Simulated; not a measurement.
# Li_i (8-fold void) (−1) in a 54-atom cell of LiF (Fm-3m), part 2 of 2

How does the lattice of LiF (Fm-3m) respond to Li_i (8-fold void) at charge −1, and which states lie at the filling edge? The model is a cell of 54 host atoms with 1 Li put in.

Plane-wave PAW DFT, PBEsol and HSE06; relaxation and single points of a defect supercell at fixed charge in a uniform background.

So far: Starting point; Geometry, PBEsol.

### 3. Relaxing the atoms, HSE06

Level of this step: plane-wave PAW DFT, HSE06; relaxation of all atoms of a supercell at fixed charge in a uniform background; PAW set soft_1.

A change of functional changes the forces, most of all where a carrier localises, so the structure is relaxed again under HSE06.

The sampling is now the zone centre alone.

qm1.hrelax/input.yaml

```yaml
crystal:
  checkpoint: "../qm1.relax.run"
  host: checkpoint
total_charge: -1
basis:
  ecutwfc: 420
  xc_grid: 2
hamiltonian:
  xc: hse06
  pseudopotentials: { kind: paw, paw: { folder: soft_1 } }
kpoints:
  mp_grid: { grid: [1, 1, 1] }
scf:
  occupations: { method: fixed }
  max_iter: 60
output:
  forces: true
  charged_corrections:
    epsilon: 2.09
    static_epsilon: 9.46
    defect_position: [0.083333, 0.75, 0.75]
relax:
  f_tol: 0.03
  max_steps: 40
  escape_saddle: false
checkpoint:
  read: "../qm1.relax.run"
  write: "../qm1.hrelax.run"
  compress: false
  write_wavefunctions: true
  write_every: 100000
```

On the command line:

```sh
dft run input.yaml --threads 4 --pin off --max-ram 14131MiB --backend cpu --events-out ev --progress --plain --runs-dir out
```

Numbers of over 12 decimals in the logs are rounded to 6 here.

Log:

```text
[...]
Warning: checkpoint.read: hamiltonian.xc differs: saved pbesol, current hse06; the SCF iterates under this deck's functional from the saved state
crystal.checkpoint: the structure is that of <dir>, a `relax` run, at its step 17: its result, under pbesol at a charge of -1 e; 55 atoms read, 0 with a starting moment; this deck's functional is hse06; crystal.structure_sha256 for this input is
exact exchange: scf.exx.singularity resolves to wigner_seitz, which cuts the screened interaction at the faces of the exchange supercell's Wigner-Seitz cell, so that each pair interacts once, at the shortest of its separations (the periodic images that this [...]
[...]
davidson cushion auto → on  (no smearing: the cushion is to keep the highest requested band from converging to the state above it; pin scf.eigensolver.cushion to override)
Crystal: 55 atoms, lattice volume = 434.138 Å³
Basis set: ecut = 420 eV, 8441 PW (Γ), exchange–correlation on 120×120×120 points (8 copies of the dense FFT grid, shifted against one another)
Bands: 192, of which v1, the nominal top of the filled ones, is band 137 counted from 1 (136 counted from 0)
Symmetry: 1 space group operations
[...]
k-points: 1
[...]
iter 1 solved again at ethr=2.20e-4 eV; its pass at ethr=1.00e-1 eV (dr2=6.02e-1 eV) is discarded
[...]
SCF iter   7: F=-27625.780841 eV  HF=-27625.780841 eV  |F-HF|=3.85e-8  |Δ(HF+E_count)|=   2.45e-7  Δρ=6.34e-6  dr2=8.94e-8  ethr=1.57e-9  ⟨swp⟩=4.0  Hψ=518  notcnv=0
SCF 1 converged in 7 iterations: F = -27625.780841 eV  dr2 = 8.94e-8
[...]
Exchange kernel: α = 0.2500, screened, ω = 0.2079 Å⁻¹, Wigner–Seitz truncation, v(0) = 756.1773 eV·Å³, q-mesh 1×1×1, nearest image of the exchange supercell L = 8.50 Å, pair-density grid 36×36×36, without the augmentation charges, whose exchange is taken in [...]
Frozen-core exchange: fock
[...]
SCF iter   6: F=-27624.498252 eV  HF=-27624.498286 eV  |F-HF|=3.45e-5  |Δ(HF+E_count)|=   1.26e-4  Δρ=7.38e-5  dr2=2.36e-5  ethr=1.59e-7  ⟨swp⟩=4.0  Hψ=522  notcnv=0
SCF 2 stopped early in 6 iterations: F = -27624.498252 eV  dr2 = 2.36e-5
  Residual-converged pass: ⟨swp⟩=4.0  Hψ=529  notcnv=0  max |occ|·‖R‖ = 6.3e-6 eV (tolerance 6.7e-6 eV)  dr2=2.39e-5  dr2_onsite=1.46e-6  max |Δocc| = 0.0e0
hybrid outer 1: dexx = +7.207e-2 eV, tail = 1.68e-4 eV
SCF iter   1: F=—  HF=-27624.500149 eV  |F-HF|=—  |Δ(HF+E_count)|=         —  Δρ=4.81e-5  dr2=8.80e-6  ethr=3.06e-7  ⟨swp⟩=4.0  Hψ=457  notcnv=0
[...]
SCF iter   4: F=-27624.500153 eV  HF=-27624.500153 eV  |F-HF|=5.06e-8  |Δ(HF+E_count)|=   3.74e-7  Δρ=5.07e-6  dr2=8.00e-8  ethr=1.96e-10  ⟨swp⟩=4.0  Hψ=560  notcnv=0
SCF 3 converged in 4 iterations: F = -27624.500153 eV  dr2 = 8.00e-8
[...]
hybrid outer 2: dexx = +4.268e-6 eV, tail = 2.04e-7 eV, Δε = 2.83e-3 eV (about 1.06e-4 eV left of the loop's levels), ΔF = 4.45e-3 eV/Å (tail 1.93e-3)
relax step   1: F+E_penalty+E_count = -27624.50015354 eV  Δ(F+E_penalty+E_count) = +0.000e0 eV  max|allowed force component| = 1.224e-1 eV/Å  Δτ_max = 0.0000 Å  (17 SCF iters, accepted)
[...]
relax step   2: F+E_penalty+E_count = -27624.50726265 eV  Δ(F+E_penalty+E_count) = -7.109e-3 eV  max|allowed force component| = 7.032e-2 eV/Å  Δτ_max = 0.0085 Å  (10 SCF iters, dr2 threshold 9.37e-7 eV, accepted)
[...]
relax step   3: F+E_penalty+E_count = -27624.51285270 eV  Δ(F+E_penalty+E_count) = -5.590e-3 eV  max|allowed force component| = 1.817e-2 eV/Å  Δτ_max = 0.0148 Å  (11 SCF iters, accepted)
hybrid SCF converged: 2 outer / 11 inner (+0 warm-up), last move |dexx| = 4.81e-6 eV, tail = 1.60e-7 eV
Stability not checked: this state was not tested for a lower state beside it, because the functional holds exact exchange (a hybrid, or Hartree-Fock), whose exchange loop this test does not read (fock_operator; see scf.lower_state_search)
Free energy (F): -27624.512853 eV
[...]
Internal energy: -27624.512853 eV  (E = F + TS)
E sigma→0 (E₀):  -27624.512853 eV
Fermi energy:    9.139474 eV
[...]
--- Forces (eV/Å), atoms counted from 1 ---
  atom   1  Li    -0.00074636    -0.00217637    -0.00219066
  atom   2  F      0.00501882     0.00249204     0.00255467
  [... 2 atoms left out ...]
  atom   5  Li     0.00539174    -0.00108388     0.00544325
  [... 6 atoms left out ...]
  atom  12  F      0.00432630    -0.01792874     0.00507961
  atom  13  Li     0.00534417     0.00540273    -0.00096111
  [... 2 atoms left out ...]
  atom  16  F      0.00429242     0.00539921    -0.01774534
  atom  17  Li     0.01569213     0.01545238     0.01569376
  atom  18  F      0.01138350     0.01233527     0.01230427
  [... 16 atoms left out ...]
  atom  35  Li     0.00011741     0.00498632     0.00534839
  [... 13 atoms left out ...]
  atom  49  Li    -0.00114978    -0.00024431     0.00083645
  [... 4 atoms left out ...]
  atom  54  F     -0.01735130     0.00560257     0.00556632
  atom  55  Li    -0.01465533    -0.01609006    -0.01619724
  max |Σ_I F_I| component: 2.62e-4 eV/Å
--- Charged-cell corrections in eV (Makov–Payne, q = -1.000 e, ε = 9.460) ---
[...]
E_corr1          = +0.290309  (monopole, q²α_M/2εL)
[...]
--- Band table (eV) ---
[...]
guard bands above this table: 18 of the run's 192 bands. The solve was not asked for them (output.publish_guard_bands: true or output.eigenvalues: true publishes all)
--- Relaxed structure (3 steps of the walk, 3 accepted, 0 SCFs on fresh bases) ---
  F+E_penalty+E_count = -27624.51285270 eV   max|allowed force component| = 1.817e-2 eV/Å
  atoms:
    - { symbol: Li, position: [0.002203, 0.003272, 0.003124] }
    - { symbol: F, position: [0.169936, 0.167595, 0.167442] }
    [... 2 atoms left out ...]
    - { symbol: Li, position: [-0.001038, 0.022669, 0.664605] }
    [... 6 atoms left out ...]
    - { symbol: F, position: [0.193120, 0.507225, 0.859284] }
    - { symbol: Li, position: [-0.001041, 0.664750, 0.022522] }
    [... 2 atoms left out ...]
    - { symbol: F, position: [0.193095, 0.859447, 0.507055] }
    - { symbol: Li, position: [-0.049560, 0.615817, 0.615686] }
    - { symbol: F, position: [0.173231, 0.839296, 0.839139] }
    [... 16 atoms left out ...]
    - { symbol: Li, position: [0.357046, 0.664546, 0.664414] }
    [... 13 atoms left out ...]
    - { symbol: Li, position: [0.680520, 0.667752, -0.010715] }
    [... 4 atoms left out ...]
    - { symbol: F, position: [0.841028, 0.858855, 0.858697] }
    - { symbol: Li, position: [0.054258, 0.719616, 0.719462] }
```

It took 80 s on 4 threads of Arm Neoverse V1, shared host; peak memory 0.95 GiB.

Step by step:

| step | energy less that of the first step (eV) | largest force component (eV/Å) |
| --- | --- | --- |
| 1 | 0.0000 | 0.1224 |
| 2 | -0.0071 | 0.0703 |
| 3 | -0.0127 | 0.0182 |

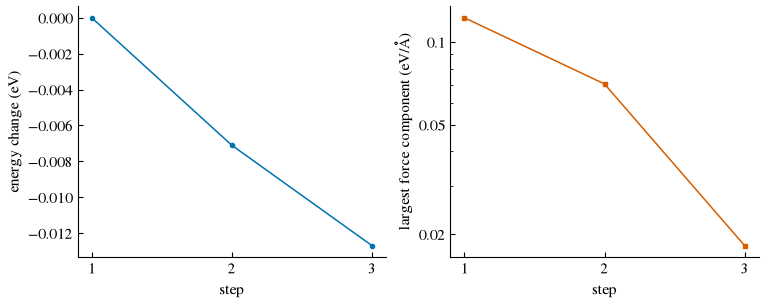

Energy and largest force along the relaxation.

The atoms that moved most (Å):

```csv
atom,dx,dy,dz,length
F18,0.013,0.013,0.013,0.023
F46,-0.013,-0.013,-0.013,0.022
F54,0.013,0.012,0.012,0.021
F16,0.012,0.011,0.012,0.020
F52,-0.012,-0.012,-0.011,0.020
F48,-0.012,-0.011,-0.012,0.020
F12,0.012,0.012,0.011,0.020
F10,-0.012,-0.012,-0.011,0.020
```

The largest force component ends at 0.0182 eV/Å, within the tolerance of 0.03 eV/Å. The energy fell by 0.01 eV.

Neighbours of Li55 at the end:

```
atom  distance (Å)
 F16         1.786
 F12         1.786
 F54         1.788
Li17         2.161
Li35         2.207
 Li5         2.209
Li13         2.209
 F18         2.487
```

### 4. Single point

This run also reports how far each state near the gap is spread.

qm1.hyb/input.yaml

```yaml
crystal:
  checkpoint: "../qm1.hrelax.run"
  host: checkpoint
total_charge: -1
basis:
  ecutwfc: 420
  xc_grid: 2
hamiltonian:
  xc: hse06
  pseudopotentials: { kind: paw, paw: { folder: soft_1 } }
kpoints:
  mp_grid: { grid: [1, 1, 1] }
scf:
  occupations: { method: fixed }
  max_iter: 60
output:
  forces: true
  charged_corrections:
    epsilon: 2.09
    static_epsilon: 9.46
    defect_position: [0.083333, 0.75, 0.75]
  eigenvalues: true
  eigenstates: { localisation: true }
  populations: true
checkpoint:
  read: "../qm1.hrelax.run"
  write: "../qm1.hyb.run"
  compress: false
  write_wavefunctions: false
  write_every: 100000
```

Log:

```text
[...]
Crystal: 55 atoms, lattice volume = 434.138 Å³
Basis set: ecut = 420 eV, 8441 PW (Γ), exchange–correlation on 120×120×120 points (8 copies of the dense FFT grid, shifted against one another)
Bands: 192, of which v1, the nominal top of the filled ones, is band 137 counted from 1 (136 counted from 0)
Symmetry: 1 space group operations
[...]
k-points: 1
[...]
Stability of the state it starts from, as read at its close in the unpolarized treatment: not read, because the functional holds exact exchange (a hybrid, or Hartree-Fock), whose exchange loop this test does not read (fock_operator)
[...]
Frozen-core exchange: fock
[...]
SCF iter   2: F=-27624.512853 eV  HF=-27624.512853 eV  |F-HF|=3.25e-8  |Δ(HF+E_count)|=   1.82e-8  Δρ=2.43e-6  dr2=3.86e-8  ethr=3.79e-11  ⟨swp⟩=5.0  Hψ=533  notcnv=0
SCF 1 converged in 2 iterations: F = -27624.512853 eV  dr2 = 3.86e-8
[...]
atom  49  Li    -0.00115899    -0.00022876     0.00084234
  [... 4 atoms left out ...]
  atom  54  F     -0.01670342     0.00637195     0.00638772
  atom  55  Li    -0.01472509    -0.01600868    -0.01615610
  max |Σ_I F_I| component: 1.71e-5 eV/Å
--- Charged-cell corrections in eV (Makov–Payne, q = -1.000 e, ε = 2.090 of the electrons, 9.460 with the ions) ---
[...]
E_corr1          = +1.314032  (monopole, q²α_M/2εL)
  F Makov-Payne    = n/a  (the rows are of the electrons' constant alone; dft place-levels tells what screens the charge)
[...]
--- Band table (eV) ---
[...]
--- Löwdin populations: 55 sites ---
  site symbol       q [e]
     0     Li      2.2136
     1      F      7.7476
  [... 2 atoms left out ...]
     4     Li      2.2232
  [... 6 atoms left out ...]
    11      F      7.7607
    12     Li      2.2232
  [... 2 atoms left out ...]
    15      F      7.7606
    16     Li      2.6599
    17      F      7.7464
  [... 16 atoms left out ...]
    34     Li      2.2234
  [... 13 atoms left out ...]
    48     Li      2.2551
  [... 4 atoms left out ...]
    53      F      7.7604
    54     Li      2.6598
  spilling = 0.005719 (of n_electrons = 274.000000)
[key lines of the parts left out:]
Free energy (F): -27624.512853 eV
Fermi energy:    9.139494 eV
```

Run time: 26 s. Hardware: 4 threads; peak memory 0.96 GiB.

The column dr2 measures how far the density is from self-consistency, as an energy; F and HF (Harris–Foulkes) agree once it is small.

From eigenstates.tsv, first k-point; energies on the run's zero. The participation number counts the atoms that a state is spread over, of 55; bands count from 0.

```
spin  band  energy (eV)  occupation  participation  largest share on  share
both   131       -0.481        2.00           17.4               F30   0.10
both   132       -0.426        2.00           14.2               F10   0.11
both   133       -0.386        2.00           11.0               F54   0.17
both   134       -0.385        2.00           11.0               F12   0.13
both   135       -0.285        2.00           16.0               F10   0.11
both   136        9.139        2.00           10.9              Li17   0.19
both   137       11.381        0.00           45.1               F20   0.05
both   138       11.745        0.00           21.3               Li3   0.09
both   139       11.745        0.00           21.3              Li33   0.09
both   140       12.496        0.00           42.2               F18   0.05
both   141       12.576        0.00           41.8               F38   0.04
```

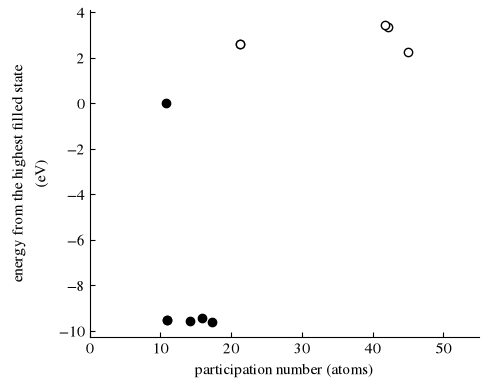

States next to the filling edge at the first k-point: energy against spread. Filled marks are occupied, open marks empty.

Under HSE06 at the zone centre alone, the highest filled state is spread over 11 of 55 atoms, and the lowest empty one, 2.24 eV above it, is spread over 45 of 55 atoms.

Valence electrons by atom (Löwdin), nearest atoms first, with the excess over far atoms of the same element, which can also hold differences between inequivalent host sites (the log counts sites from 0):

```
atom  distance from the centre (Å)  electrons  excess
Li55                          0.62      2.660   0.444
 F54                          1.73      7.760   0.010
 F12                          1.74      7.761   0.011
 F16                          1.74      7.761   0.011
 F18                          1.86      7.746  -0.004
Li13                          1.89      2.223   0.008
 Li5                          1.89      2.223   0.008
Li35                          1.90      2.223   0.008
```

### 5. Single point

The energy is taken again at one point at (¼, ¼, ¼), on the same structure.

The sampling is now one point at (¼, ¼, ¼).

qm1.hybq/input.yaml, as its differences from qm1.hyb/input.yaml of step 4:

```diff
@@ -11,3 +11,3 @@
 kpoints:
-  mp_grid: { grid: [1, 1, 1] }
+  mp_grid: { grid: [1, 1, 1], shift: [0.25, 0.25, 0.25] }
 scf:
@@ -22,7 +22,5 @@
   eigenvalues: true
-  eigenstates: { localisation: true }
-  populations: true
 checkpoint:
   read: "../qm1.hrelax.run"
-  write: "../qm1.hyb.run"
+  write: "../qm1.hybq.run"
   compress: false
```

Log:

```text
[...]
Warning: kpoints.mp_grid.shift: disabling space-group detection — at a shift other than 0 and half a step a hybrid functional's run that is held to the crystal's symmetry can end above its lowest state, and by default nothing tells of it, so the full k-mesh [...]
[...]
Crystal: 55 atoms, lattice volume = 434.138 Å³
Basis set: ecut = 420 eV, 8441 PW (Γ), exchange–correlation on 120×120×120 points (8 copies of the dense FFT grid, shifted against one another)
Bands: 192, of which v1, the nominal top of the filled ones, is band 137 counted from 1 (136 counted from 0)
Symmetry: 1 space group operations
k-points: 1
[...]
SCF iter   5: F=-27625.902479 eV  HF=-27625.902499 eV  |F-HF|=2.00e-5  |Δ(HF+E_count)|=   4.02e-4  Δρ=1.74e-4  dr2=9.12e-5  ethr=3.43e-8  ⟨swp⟩=4.0  Hψ=906  notcnv=0
SCF 1 stopped early in 5 iterations: F = -27625.902479 eV  dr2 = 9.12e-5
[...]
Frozen-core exchange: fock
[...]
E sigma→0 (E₀):  -27624.635360 eV
Fermi energy:    9.249548 eV
[...]
--- Forces (eV/Å), atoms counted from 1 ---
  atom   1  Li    -0.00229469     0.00140007     0.00137581
  atom   2  F      0.01189043     0.00515683     0.00518991
  [... 2 atoms left out ...]
  atom   5  Li    -0.01779782    -0.00196195    -0.01753461
  [... 6 atoms left out ...]
  atom  12  F      0.02064747     0.04921364     0.02100422
  atom  13  Li    -0.01784184    -0.01757735    -0.00183097
  [... 2 atoms left out ...]
  atom  16  F      0.02056251     0.02125905     0.04935828
  atom  17  Li     0.02521293     0.02569036     0.02594859
  atom  18  F      0.01167568     0.01280055     0.01276283
  [... 16 atoms left out ...]
  atom  35  Li    -0.00088640    -0.01849033    -0.01811373
  [... 13 atoms left out ...]
  atom  49  Li    -0.02011124    -0.00018387     0.01978366
  [... 4 atoms left out ...]
  atom  54  F      0.04914008     0.02111659     0.02113033
  atom  55  Li    -0.02511376    -0.02585599    -0.02596011
  max |Σ_I F_I| component: 7.63e-5 eV/Å
[...]
E_corr1          = +1.314032  (monopole, q²α_M/2εL)
[...]
--- Band table (eV) ---
[...]
[key lines of the parts left out:]
Free energy (F): -27624.635360 eV
```

Run time: 76 s. Hardware: 4 threads; peak memory 1.1 GiB.

Under HSE06 at one point at (¼, ¼, ¼) the largest force component on this structure is 0.05 eV/Å. Filled and empty levels lie 2.30 eV apart.

From the caveats of place-levels on the HSE06 run of this state at one point at (¼, ¼, ¼), each cut to its opening words:

- charge −1: how wide its charge is, is not read beside other atoms or cores, and a band state would take no correction
- charge −1: its alignment with the host at atomic sites is doubtful: a part of the defect, Li at [0.9504, 0.6158, 0.6157], stands 2.79 Å off the defect's place or the [...]
- charge −1: its alignment with the host at atomic sites is doubtful: the mean over the far sites moves by -0.0833 eV from their farther parts to their nearer, more than [...]
- charge −1: its displacements don't fall off away from the defect: farther atoms stand 0.033 Å off the host's places

### 6. Summary of results

| Quantity | Value |
| --- | --- |
| charge | −1 |
| total moment | none, the run has no spin polarisation |
| energy gained in the first finished relaxation of this state as set up | 3.11 eV, from the start as set up |
| largest displacement from the places given at the start (HSE06) | 1.06 Å, counted against the far atoms |
| neighbours of Li55 (HSE06) | F 1.79, F 1.79, F 1.79, Li 2.16, Li 2.21, Li 2.21, Li 2.21 Å |
| correction by place-levels, image charge and alignment (HSE06) | 0.17 eV |
| highest filled state at the first k-point | spread over 11 of 55 atoms |
| lowest empty state at the first k-point | 2.24 eV above it, spread over 45 of 55 atoms |

In words: At charge −1 the cell relaxes by 3.11 eV from its start (a figure that depends in part on that start) in its first finished relaxation; after the last one (HSE06) atoms stand up to 1.06 Å from the places given at the start; at the first k-point the highest filled state is spread over 11 of 55 atoms and the lowest empty one lies 2.24 eV above it. place-levels (HSE06) holds charge −1 at 0 μB, and puts (0/−1) at 10.33 eV (no change of the lowest state) above the valence top, with a gap of 11.55 eV. The energy fell by 3.113 eV from the randomly displaced start; against the sites as typed, Li17 ends farthest off, by 1.04 Å, once the mean shift is taken out. Li55 ends 0.64 Å from where it was put, so the defect's name tells the start alone. Under HSE06, first to last step the energy falls by 0.013 eV; the largest move, 0.023 Å, is that of F18 and 1 other atom alike. Limits: one k-point off the zone centre stands for the whole zone; the images are only 8.5 Å apart.

[Logs are printed without paths, hosts, clocks, repeated set-up lines and the standing remarks that a program may print on its own settings, such as how far it seeks lower states.]

[Hosts, paths, dates, database ids (printed as entryN), source tags and the programs' standing remarks are cut or masked in the printed files.]

[A defect's name tells the site on which it was built; relaxed atoms can leave that site.]

[For some hosts the program warned that the k-mesh of the response run may be too coarse for force constants and the static dielectric constant; such warnings are not shown here.]
